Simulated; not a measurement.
# SrO (Fm-3m): Tl_Sr, q = +1, part 2 of 2

How does the lattice of SrO (Fm-3m) respond to Tl_Sr at charge +1, and which states lie at the filling edge? The model is a cell of 54 host atoms with 1 Sr taken out and 1 Tl put in.

Plane-wave PAW DFT, r2SCAN; relaxation and single points of a defect supercell at fixed charge in a uniform background.

So far: Starting point; Relaxation, r2SCAN.

### 2. Relaxation, r2SCAN (continued)

Level of this step: plane-wave PAW DFT, r2SCAN; relaxation of all atoms of a defect supercell at fixed charge in a uniform background; PAW set soft_1.

Step by step:

| step | energy less that of the first step (eV) | largest force component (eV/Å) |
| --- | --- | --- |
| 1 | 0.0000 | 0.5922 |
| 2 | 0.2242 | 0.8078 |
| 3 | -0.5172 | 0.1164 |
| 4 | -0.5437 | 0.0136 |
| 5 | -0.5437 | 0.0134 |

Relaxation step 2 was tried and not accepted.

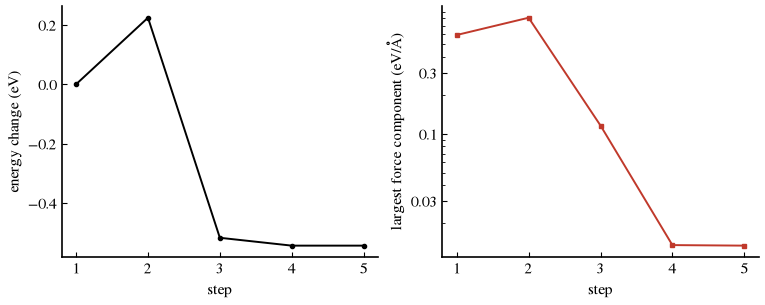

Energy and largest force along the relaxation.

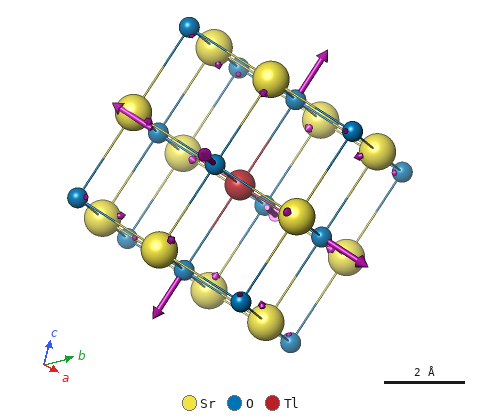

Displacements in the relaxation from the typed sites near the centre, exaggerated, the mean shift taken out; the longest in the cell stands for 0.07 Å.

The atoms that moved most (Å, from the sites as typed, ahead of the random displacement, the mean shift of all atoms taken out):

| atom | dx | dy | dz | length |
| --- | --- | --- | --- | --- |
| O36 | 0.071 | 0.001 | 0.000 | 0.071 |
| O52 | 0.000 | 0.003 | 0.071 | 0.071 |
| O30 | 0.001 | -0.003 | -0.070 | 0.070 |
| O48 | 0.001 | 0.070 | 0.001 | 0.070 |
| O46 | -0.069 | -0.001 | 0.000 | 0.069 |
| O34 | -0.001 | -0.068 | -0.001 | 0.068 |
| Sr31 | -0.001 | 0.008 | -0.011 | 0.013 |
| Sr33 | -0.009 | 0.000 | -0.009 | 0.013 |

The largest force component ends at 0.0134 eV/Å, within the tolerance of 0.02 eV/Å. The energy fell by 0.54 eV, counted from the randomly displaced start.

Neighbours of Tl27 at the end:

| atom | distance (Å) |
| --- | --- |
| O34 | 2.648 |
| O46 | 2.650 |
| O30 | 2.650 |
| O48 | 2.650 |
| O36 | 2.651 |
| O52 | 2.651 |
| Sr15 | 3.636 |
| Sr31 | 3.636 |
| Sr33 | 3.636 |
| Sr45 | 3.636 |
| Sr23 | 3.636 |
| Sr39 | 3.636 |
| Sr9 | 3.637 |
| Sr21 | 3.637 |
| Sr29 | 3.637 |
| Sr25 | 3.637 |

### 3. Single point

Defect states can disperse in a cell of this size, so the energy is taken again at a 2×2×2 shifted mesh, on the relaxed structure. This run also reports how far each state near the gap is spread, and the spin density at the nuclei.

The sampling is now a 2×2×2 shifted mesh.

Contents of qp1_M2.point/input.yaml:

```yaml
crystal:
  checkpoint: "../qp1_M2.relax.run"
  host: checkpoint
total_charge: 1
basis:
  ecutwfc: 500
  xc_grid: 2
hamiltonian:
  xc: r2scan
  pseudopotentials: { kind: paw, paw: { folder: soft_1 } }
kpoints:
  mp_grid: { grid: [2, 2, 2], shift: [0.5, 0.5, 0.5] }
magnetization:
  spin_polarized: true
  initial_magnetization: 2
  spin_locking: { lock_magnetization: hard }
scf:
  occupations: { method: fermi_dirac, width: 0.01 }
  max_iter: 60
output:
  forces: true
  eigenvalues: true
  charged_corrections:
    epsilon: 3.86
    static_epsilon: 21.43
    defect_position: [0.5, 0.5, 0.5]
  eigenstates: { localisation: true }
  populations: true
  efg: {}
checkpoint:
  read: "../qp1_M2.relax.run"
  write: "../qp1_M2.point.run"
  compress: false
  write_wavefunctions: false
  write_every: 100000
```

Command:

```
$ dft run input.yaml --threads 4 --pin off --max-ram 15073MiB --backend cpu --events-out ev --progress --plain --runs-dir out
```

Numbers of over 12 decimals in the logs are rounded to 6 here.

What it wrote:

```text
[...]
crystal.checkpoint: the structure is that of <dir>, a `relax` run, at its step 5: its result, under r2scan at a charge of 1 e; 54 atoms read, 0 with a starting moment; crystal.structure_sha256 for this input is
Sr, Tl: output.efg is read without spin–orbit coupling, which moves field gradients at and beside such atoms by some per cent and up to a factor of two; PAW files take it under magnetization.noncollinear and magnetization.spin_orbit
[...]
Crystal: 54 atoms, lattice volume = 927.516 Å³
Basis set: ecut = 500 eV, 23505 PW (Γ), exchange–correlation on 160×160×160 points (8 copies of the dense FFT grid, shifted against one another)
Bands: 272, of which v1, the nominal top of the filled ones, is band 217 counted from 1 (216 counted from 0)
Symmetry: 1 space group operations
[...]
k-points: 4 of 8 (time reversal used)
[...]
Stability of the state it starts from, as read at its close in the collinear treatment: not read, because the mixer in use, unlike msr1, does not test its closes by its own steps (another_mixer); its run was given moments
Starting moments: Σ|m| = 2 μB on 54 of 54 sites; this step starts from the density that it was given
[...]
SCF iter   1: F=—  HF=-119338.785493 eV  |F-HF|=—  |Δ(HF+E_count)|=         —  Δρ=1.92e-3 (↑2.27e-4 ↓1.92e-3)  dr2=2.21e-2  dr2_τ=3.20e-4  dr2_m=7.98e-3  M=2.000 μB ∫|m|=2.387 μB  β_m=1.20  ethr=4.82e-6  ⟨swp⟩=13.5  Hψ=21097  notcnv=0  defer=18
[...]
spin=Collinear: Kerker preconditioning applied to the charge; magnetization (m = ρ↑ − ρ↓) channel mixes plain (no charge-response kernel on spin).
SCF iter   2: F=—  HF=-119338.789805 eV  |F-HF|=—  |Δ(HF+E_count)|=   4.31e-3  Δρ=1.25e-3 (↑6.60e-4 ↓1.25e-3)  dr2=2.66e-2  dr2_τ=1.05e-4  dr2_m=9.43e-4  M=2.000 μB ∫|m|=2.385 μB  β_m=1.20  ethr=4.82e-6  ⟨swp⟩=2.5  Hψ=4116  notcnv=0  defer=344  κ⁻¹=1.0e0(r=1)
[...]
SCF iter  18: F=-119338.793615 eV  HF=-119338.793615 eV  |F-HF|=9.49e-9  |Δ(HF+E_count)|=   1.92e-8  Δρ=1.29e-6 (↑1.04e-6 ↓1.29e-6)  dr2=5.20e-8  dr2_τ=4.55e-10  dr2_m=9.50e-10  M=2.000 μB ∫|m|=2.385 μB  ethr=2.26e-11  ⟨swp⟩=3.0  Hψ=4624  notcnv=0
SCF 1 converged in 18 iterations: F = -119338.793615 eV  dr2 = 5.20e-8
[...]
this state was not tested for a lower state beside it, because the mixer in use, unlike msr1, does not test its closes by its own steps (another_mixer; see scf.mixing.algorithm and scf.lower_state_search)
SCF converged after 18 iterations
Magnetization: 2.0000 μB (218.0000 up, 216.0000 down)
Absolute magnetization: 2.3623 μB (∫|ρ↑−ρ↓|, with the PAW one-centre terms)
[...]
Per-site moments (μB) at R_I (Å): [(-0.000791672, 1.063821), (0.071080, 1.059506), (-0.000791382, 1.063744), [... 51 left out ...]
Free energy (F): -119338.793615 eV
[...]
Internal energy: -119338.783191 eV  (E = F + TS)
E sigma→0 (E₀):  -119338.788403 eV
Entropy (-TS):   -0.010424 eV (-0.193 meV/atom)
Fermi energy:    7.955847 (↑ 10.097050, ↓ 7.411868) eV
[...]
--- Forces (eV/Å), atoms counted from 1 ---
  atom   1  Sr     0.00109079     0.00950196    -0.00805394
  atom   2  O     -0.00945016    -0.00130706    -0.00432565
  [... 22 atoms left out ...]
  atom  25  Sr    -0.02146843     0.00448829    -0.00204625
  [... 1 atom left out ...]
  atom  27  Tl    -0.00252563     0.00000312    -0.00314779
  [... 2 atoms left out ...]
  atom  30  O      0.00006008     0.01288740     0.00654225
  [... 3 atoms left out ...]
  atom  34  O      0.00476086    -0.00669434     0.00572152
  [... 1 atom left out ...]
  atom  36  O     -0.00574146    -0.00360300    -0.00244618
  [... 2 atoms left out ...]
  atom  39  Sr    -0.02439074     0.00095388    -0.00612455
  [... 3 atoms left out ...]
  atom  43  Sr    -0.00307343     0.00805222     0.00357434
  [... 2 atoms left out ...]
  atom  46  O      0.00370599     0.00423744     0.00383838
  [... 1 atom left out ...]
  atom  48  O     -0.00591927     0.00348043    -0.00646424
  [... 3 atoms left out ...]
  atom  52  O     -0.00285648    -0.01524917    -0.00576225
  [... 2 atoms left out ...]
  max |Σ_I F_I| component: 7.03e-3 eV/Å
--- PAW observables at the nuclei: V_zz in 10²¹ V/m², potentials from the cell's mean, atoms counted from 1 ---
  [... 48 lines on atoms farther from the defect left out ...]
  atom  25  Sr V_zz =    +0.422843   η = 0.0283   by run symmetry: allowed
            electrostatic potential = -5511.377459 V   contact ρ = 414135.742029 e/Å³   contact ρ_s (e/Å³): all electrons -0.127391, valence -0.122007
  [... 2 lines on atoms farther from the defect left out ...]
  atom  27  Tl V_zz =    -0.173489   η = 0.2654   by run symmetry: allowed
[...]
atom  30  O  V_zz =    +5.159993   η = 0.0684   by run symmetry: allowed
[...]
atom  34  O  V_zz =    +5.027061   η = 0.0715   by run symmetry: allowed
[...]
atom  36  O  V_zz =    +5.117057   η = 0.0706   by run symmetry: allowed
[...]
atom  39  Sr V_zz =    +0.414640   η = 0.2602   by run symmetry: allowed
[...]
atom  43  Sr V_zz =    +0.449040   η = 0.2508   by run symmetry: allowed
[...]
atom  46  O  V_zz =    +5.145358   η = 0.0691   by run symmetry: allowed
[...]
atom  48  O  V_zz =    +5.010320   η = 0.0725   by run symmetry: allowed
[...]
atom  52  O  V_zz =    +5.137233   η = 0.0689   by run symmetry: allowed
[...]
--- Charged-cell corrections in eV (Makov–Payne, q = +1.000 e, ε = 3.860 of the electrons, 21.430 with the ions) ---
[...]
E_corr1          = +0.552417  (monopole, q²α_M/2εL)
  F Makov-Payne    = n/a  (the rows are of the electrons' constant alone; dft place-levels tells what screens the charge)
[...]
--- Band table (eV; the first three rows and the last of 8) ---
[...]
[... further k-points left out ...]
--- Löwdin populations: 54 sites ---
  site symbol       q [e]    m [muB]
     0     Sr      8.3278    -0.0017
     1      O      7.3408     0.0743
  [... 22 atoms left out ...]
    24     Sr      8.3153    -0.0013
  [... 1 atom left out ...]
    26     Tl     12.8102     0.2221
  [... 2 atoms left out ...]
    29      O      7.2017     0.1731
  [... 3 atoms left out ...]
    33      O      7.2048     0.1675
  [... 1 atom left out ...]
    35      O      7.2027     0.1720
  [... 2 atoms left out ...]
    38     Sr      8.3152    -0.0013
  [... 3 atoms left out ...]
    42     Sr      8.3153    -0.0013
  [... 2 atoms left out ...]
    45      O      7.2022     0.1722
  [... 1 atom left out ...]
    47      O      7.2050     0.1678
  [... 3 atoms left out ...]
    51      O      7.2025     0.1724
  [... 2 atoms left out ...]
  spilling = 0.016707 (of n_electrons = 434.000000)
```

Run time: 5.4 min. Hardware: 4 threads of Arm Neoverse V2, shared host; peak memory 6.5 GiB.

Reading the cycles: dr2 is the Hartree energy of the density residual (eV), the measure of convergence; HF is the Harris–Foulkes estimate of the energy, which meets the free energy F at convergence.

Under r2SCAN at a 2×2×2 shifted mesh the largest force component on this structure is 0.02 eV/Å.

States next to the filling edge at the first k-point, on the run's own zero (eigenstates.tsv). The participation number counts the atoms that a state is spread over, of 54; bands count from 0.

| spin | band | energy (eV) | occupation | participation | largest share on | share |
| --- | --- | --- | --- | --- | --- | --- |
| down | 209 | 7.322 | 1.00 | 24.2 | O22 | 0.06 |
| down | 210 | 7.350 | 1.00 | 21.8 | O28 | 0.08 |
| down | 211 | 7.351 | 1.00 | 21.4 | O28 | 0.08 |
| down | 212 | 7.357 | 1.00 | 21.0 | O42 | 0.07 |
| down | 213 | 7.381 | 0.96 | 15.7 | O48 | 0.14 |
| down | 214 | 7.384 | 0.94 | 15.6 | O2 | 0.11 |
| down | 215 | 7.458 | 0.01 | 29.5 | O24 | 0.04 |
| down | 216 | 7.459 | 0.01 | 29.5 | O42 | 0.04 |
| down | 217 | 9.109 | 0.00 | 7.4 | Tl27 | 0.26 |
| down | 218 | 11.922 | 0.00 | 48.0 | Sr53 | 0.03 |
| down | 219 | 11.941 | 0.00 | 47.6 | Sr7 | 0.03 |
| up | 212 | 7.263 | 1.00 | 19.7 | O54 | 0.08 |
| up | 213 | 7.265 | 1.00 | 19.8 | O42 | 0.08 |
| up | 214 | 7.283 | 1.00 | 21.7 | O22 | 0.07 |
| up | 215 | 7.352 | 1.00 | 23.0 | O28 | 0.06 |
| up | 216 | 7.352 | 1.00 | 22.8 | O22 | 0.06 |
| up | 217 | 8.470 | 1.00 | 7.2 | Tl27 | 0.27 |
| up | 218 | 11.916 | 0.00 | 48.4 | Sr53 | 0.03 |
| up | 219 | 11.940 | 0.00 | 47.7 | Sr7 | 0.03 |
| up | 220 | 11.943 | 0.00 | 47.9 | Sr43 | 0.03 |
| up | 221 | 12.377 | 0.00 | 44.9 | Tl27 | 0.04 |
| up | 222 | 12.433 | 0.00 | 46.6 | Sr49 | 0.04 |

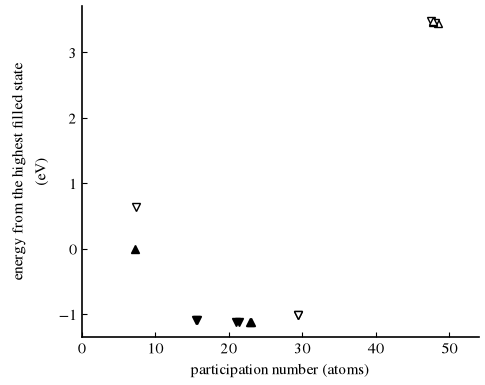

States next to the filling edge at the first k-point: energy against spread. Filled marks are occupied, open marks empty; triangles up and down are the spins.

Löwdin populations of the atoms near the centre, and their excess over far atoms of the same element, which can also hold differences between inequivalent host sites (the log counts sites from 0):

| atom | distance from the centre (Å) | electrons | excess |
| --- | --- | --- | --- |
| Tl27 | 0.01 | 12.810 | - |
| O46 | 2.64 | 7.202 | -0.148 |
| O34 | 2.65 | 7.205 | -0.146 |
| O52 | 2.65 | 7.202 | -0.148 |
| O30 | 2.65 | 7.202 | -0.149 |
| O48 | 2.65 | 7.205 | -0.146 |
| O36 | 2.66 | 7.203 | -0.148 |
| Sr25 | 3.63 | 8.315 | -0.010 |

The largest moments in the atoms' spheres: Tl27 0.18, O30 0.17, O52 0.17, O46 0.17, O36 0.17, O48 0.16 μB.

Contact couplings A = (2/3) μ0 ge μB gN μN ρs / (2S h), for each element's most abundant magnetic isotope:

| atom | isotope | distance from the centre (Å) | contact spin density (e/Å³) | A (MHz) |
| --- | --- | --- | --- | --- |
| Tl27 | 205Tl | 0.01 | 202 | 39213.7 |
| O30 | 17O | 2.65 | 0.467 | -21.0 |
| O52 | 17O | 2.65 | 0.467 | -21.0 |
| O36 | 17O | 2.66 | 0.467 | -21.0 |
| O46 | 17O | 2.64 | 0.466 | -20.9 |
| O48 | 17O | 2.65 | 0.463 | -20.8 |
| O34 | 17O | 2.65 | 0.463 | -20.8 |
| O2 | 17O | 7.73 | 0.0913 | -4.1 |
| Sr33 | 87Sr | 3.64 | -0.130 | 1.9 |
| Sr21 | 87Sr | 3.63 | -0.129 | 1.9 |

From the caveats of place-levels on the r2SCAN run of this state at a 2×2×2 shifted mesh, each cut to its opening words:

- charge +1 (2 μB): it parts from the run at its places by a charge that spreads by about 4.3 Å along one vector (1.5 Å or more is wide), by its potential at epsilon 3.86, taken [...]
- charge +1 (2 μB): its alignment with the host at atomic sites is doubtful: the cell is too small to show whether the defect's potential has decayed: take a larger one
- charge +1 (2 μB): its moments are held at its close (magnetization.spin_locking), by a field of 0.544 eV a Bohr magneton, and its energy and levels are of the state that this [...]
- charge +1 (2 μB): flagged: stability check not made

### 4. Results

| Quantity | Value |
| --- | --- |
| charge | +1 |
| total moment | 2.00 μB, locked in the input |
| energy over the lowest state of this charge, uncorrected | 1.65 eV |
| energy gained in the first finished relaxation of this state as set up | 0.54 eV, from the randomly displaced start |
| largest displacement from the ideal sites | 0.07 Å |
| neighbours of Tl27 | O 2.65, O 2.65, O 2.65, O 2.65, O 2.65, O 2.65 Å |
| correction by place-levels, image charge and alignment (r2SCAN) | 0.06 eV |
| move of Tl27 off its site | 0.00 Å |
| states at the filling edge | filled in part |
| largest moment in an atom's sphere | 0.18 μB on Tl27; 6 others come within a tenth of that |

**Reading.** At charge +1 the cell relaxes by 0.54 eV from its start (a figure that depends in part on that start) in its first finished relaxation; after the last one (r2SCAN) atoms stand up to 0.07 Å from the ideal sites. place-levels (r2SCAN) holds charge +1 at 0 μB (lowest) and 2 μB (1.57 eV over the lowest), and puts (+1/0) at 1.44 eV above the valence top, with a gap of 3.80 eV. Another run of this charge, with another spin or start, lies 1.65 eV lower under r2SCAN at a 2×2×2 shifted mesh, so this is not the ground state. The energy fell by 0.544 eV from the randomly displaced start; against the sites as typed, O36 ends farthest off, by 0.07 Å, once the mean shift is taken out. Under r2SCAN at a 2×2×2 shifted mesh, some levels at the filling edge are filled in part, under a smearing of 0.01 eV. Limits: r2SCAN makes the gap too small and tends to spread out bound carriers; spin–orbit coupling, which can matter with heavy atoms, is left out.

[Logs are printed without paths, hosts, clocks, repeated set-up lines and the standing remarks that a program may print on its own settings, such as how far it seeks lower states.]

[Hosts, paths, dates, database ids (printed as entryN), source tags and the programs' standing remarks are cut or masked in the printed files.]

[A defect's name tells the site on which it was built; relaxed atoms can leave that site.]

[For some hosts the program warned that the k-mesh of the response run may be too coarse for force constants and the static dielectric constant; such warnings are not shown here.]
